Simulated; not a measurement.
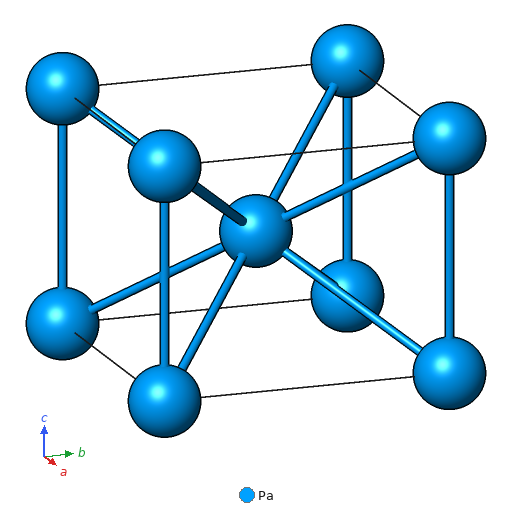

System: Pa, space group I4/mmm (No. 139). The picture shows the conventional cell.

Structure:
```yaml
crystal:
  lattice:
    - [-1.96479, 1.96479, 1.58405]
    - [1.96479, -1.96479, 1.58405]
    - [1.96479, 1.96479, -1.58405]
  atoms:
    - { symbol: Pa, position: [0.00000, 0.00000, 0.00000] }
```

One of the inputs:
```
crystal:
  lattice:
    - [-1.9842481051, 1.9842481051, 1.599736018]
    - [1.9842481051, -1.9842481051, 1.599736018]
    - [1.9842481051, 1.9842481051, -1.599736018]
  atoms:
    - { symbol: Pa, position: [0.0, 0.0, 0.0] }
kpoints:
  mp_grid: { grid: [13, 13, 13] }
scf:
  occupations: { method: fermi_dirac, width: 0.05 }
hamiltonian:
  xc: lda
  pseudopotentials: { kind: all_electron, lapw: { basis_error: 0.001 } }
output:
  forces: true
  stress: true
  eigenvalues: true
```

How it was computed, with an electronic-structure code: periodic Kohn-Sham DFT of a crystal at fixed atoms, scaled to the stated factor times the given cell; pressure positive in compression, energy less spherical unpolarised free atoms. Level: LDA, no spin-orbit coupling.

- method: all-electron LAPW
- relativity: scalar
- k mesh: 13×13×13
- occupations: Fermi–Dirac
- smearing width: 0.05 eV
- basis error target: 1 (meV/atom)
- nucleus: Gaussian

V(given) is 24.46 Å³/atom.

Predict the energy less free atoms and pressure against V/V(given). The V/V(given) takes the values 0.97, 1.00, 1.03, 1.06.

The energy less free atoms rises from −9.4745 eV/atom at V/V(given) 0.97 to −9.3750 eV/atom at 1.06. The pressure falls from −3.378 GPa at V/V(given) 0.97 to −10.591 GPa at 1.06.

| V/V(given) | energy less free atoms (eV/atom) | pressure (GPa) |
| --- | --- | --- |
| 0.97 | −9.4745 | −3.378 |
| 1.00 | −9.4525 | −6.143 |
| 1.03 | −9.4189 | −8.522 |
| 1.06 | −9.3750 | −10.591 |

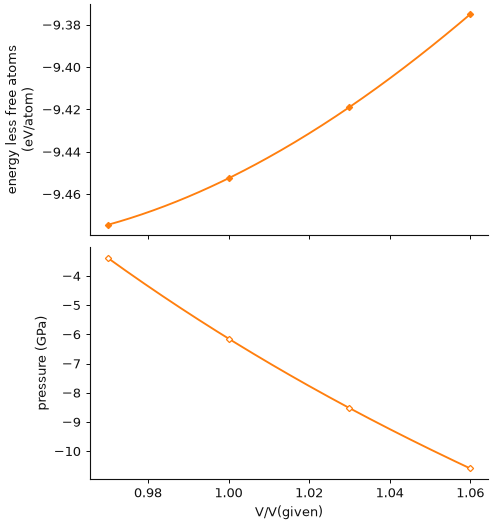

Caveats: no spin-orbit coupling on heavy atoms; open f shell, the state may not be the lowest; the volumes run don't bracket the minimum of the energy, so any equilibrium value is extrapolated; the atomic fractions, and in a volume scan the shape, are frozen while scaling, which makes layered, chain and framework solids too stiff.

Cost: 4 timed runs behind this took 33 to 51 s of wall time each, on one thread (processor not recorded). The program was a development build.
